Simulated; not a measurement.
# Neighbours in RuS₂, shell by shell

RuS₂ (space group Pa3̄, No. 205), a = 5.632 Å. The picture shows the structure after relaxing cell and atoms with r²SCAN.

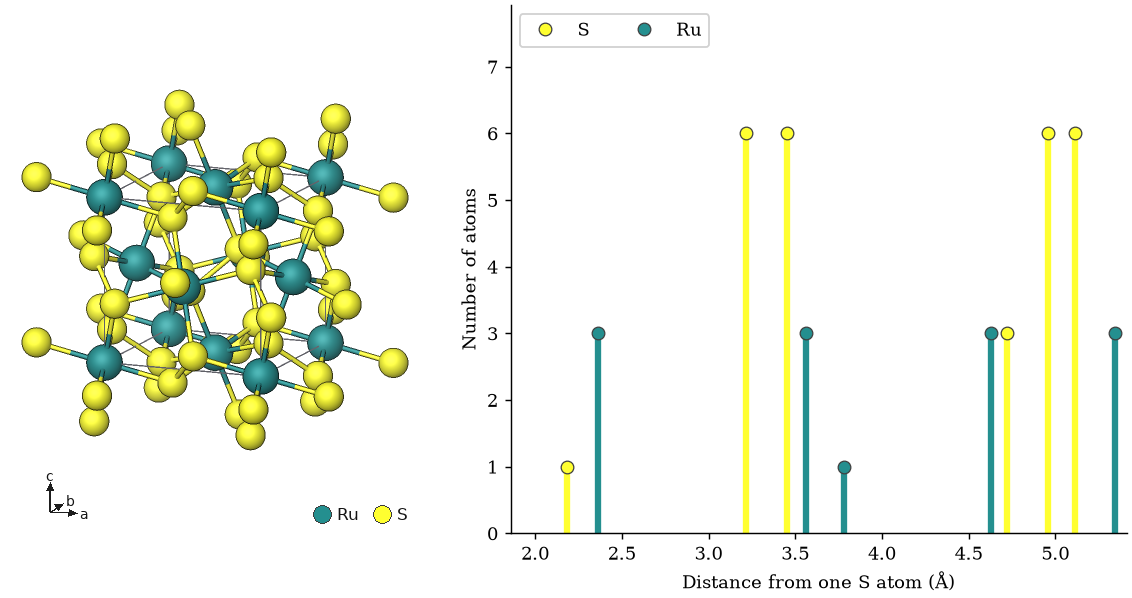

Counting outward from one S, the atoms come in shells: 1 S at 2.19 Å, 3 Ru at 2.36 Å, 6 S at 3.22 Å and 6 S at 3.45 Å. A pair distribution function has its peaks at these distances, each broadened by the atoms' motion. The nearest atoms are S themselves.

```
distance (Å)  element  atoms
       2.187        S      1
       2.360       Ru      3
       3.216        S      6
       3.455        S      6
       3.561       Ru      3
       3.784       Ru      1
       4.629       Ru      3
       4.720        S      3
       4.956        S      6
       5.114        S      6
       5.342       Ru      3
```

Run time: 26 s on 4 threads of Arm Neoverse V1, shared host (cell relaxation, r2SCAN, RuS2, 12 atoms, k-mesh 4×4×4, cutoff 500 eV).
